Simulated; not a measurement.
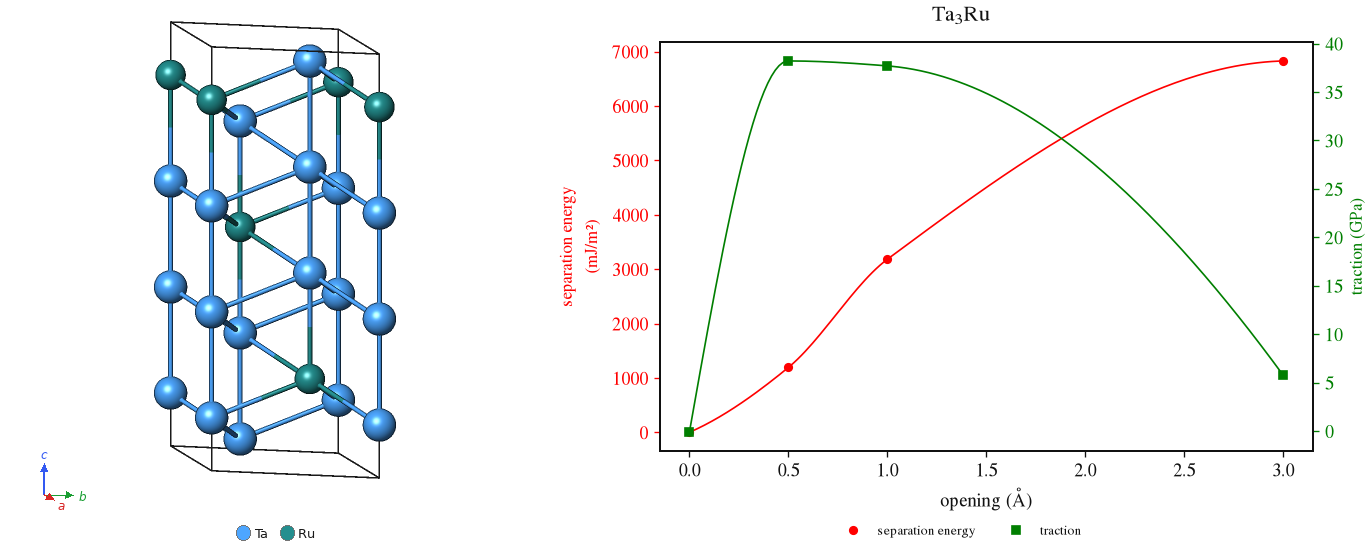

Plotted: separation energy and traction against opening for Ta₃Ru, space group Fm-3m (No. 225). The cell is drawn beside the plot.

Starting cell:
```xyz
12
Lattice="3.1961 -3.1961 0.0000 3.1961 0.0000 -3.1961 6.3923 6.3923 6.3923" Properties=species:S:1:pos:R:3 pbc="T T T"
Ta    7.1913    0.7990    0.7990
Ta    3.9952   -2.3971    0.7990
Ta    7.1913    3.9952    3.9952
Ta   10.3875    3.9952    3.9952
Ta   10.3875    0.7990    0.7990
Ta    3.9952    0.7990    0.7990
Ta    8.7894    2.3971    2.3971
Ta    5.5932   -0.7990    2.3971
Ta    2.3971   -0.7990   -0.7990
Ru    8.7894    2.3971    5.5932
Ru    5.5932    2.3971    2.3971
Ru    5.5932   -0.7990   -0.7990
```

Method: rigid opening of a crystal across a plane by lengthening cell vector c along the normal, one cut a cell, unrelaxed, by plane-wave density functional theory with PAW datasets, free energies less that of the undisturbed cell; scalar-relativistic. Level: PBEsol, no spin polarisation.

wave cutoff 420 eV; k mesh 12×12×5; occupations Gaussian; smearing width 0.15 eV; k shift (0, 0, 0) (mesh steps); start relaxed; height of the cut 0 (fraction of cell vector c).

**Read off the course of the separation energy.**

It rises from 0.0 mJ/m² at opening 0.0 Å to 6827.6 mJ/m² at 3.0 Å.

**What does the traction do across the range?**

It goes from −0.13 GPa at opening 0.0 Å to 5.76 GPa at 3.0 Å, not monotonically, with a high of 38.21 GPa at 0.5 Å.

Keep in mind: no spin polarisation, a magnetic state may lie lower.

The computed values:

```tsv
opening (Å)	separation energy (mJ/m²)	traction (GPa)
0.0	0.0	-0.13
0.5	1192.3	38.21
1.0	3181.2	37.70
3.0	6827.6	5.76
```

Run times: 4 of the runs behind this (PBEsol single point; inputs of 12 atoms) took 56 s to 1.7 min of wall time each, on 2 threads of AMD EPYC 7R43 (Zen 3). Launch command: `dft run input.yaml --threads 2 --pin off --max-ram 5120MiB --backend cpu --events-out ev --progress --plain --runs-dir out`. The hosts were shared with other jobs. The program was a development build.
